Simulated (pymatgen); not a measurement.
# The Debye–Waller factor in a powder pattern: FeP₄

FeP₄ (space group C2/c, No. 15); a = 5.054 Å, b = 10.407 Å, c = 11.069 Å and β = 91.1°. The lines were computed for Cu Kα radiation (1.5418 Å) by kinematic theory, once with the atoms at rest and then with B factors that average 1.86 Å², 3.72 Å² and 7.44 Å². Each pattern is scaled to its strongest line; the right panel compares each line with its height for atoms at rest, relative to the line at the lowest angle.

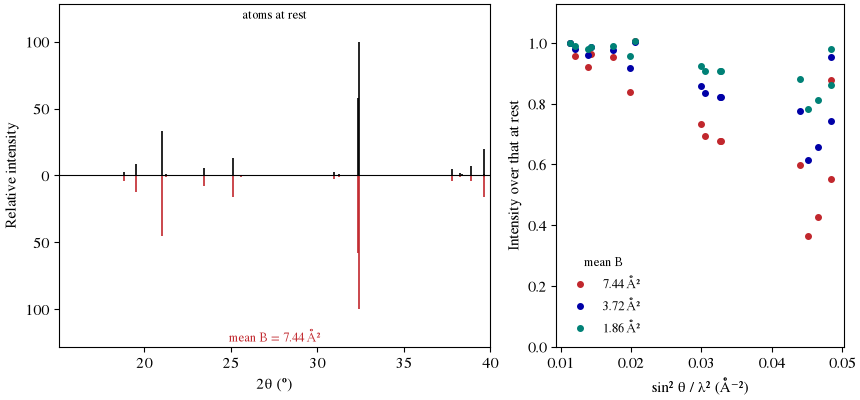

Thermal motion leaves every line where it is and weakens it by exp(−2B sin² θ/λ²), the more the higher the angle. (133̄) at 39.66°, the line at the highest angle that all runs share, keeps 88 % of its intensity when B averages 7.44 Å², measured against (021) at 18.84°. The formula with that mean B gives 58 %. The difference comes from the atoms' unlike B factors, which weigh differently in each line.

Wall times of the underlying runs (pymatgen, X-ray powder pattern, FeP4): 4 runs, 1.2 s each, on 1 thread of Arm Neoverse V2, shared host.
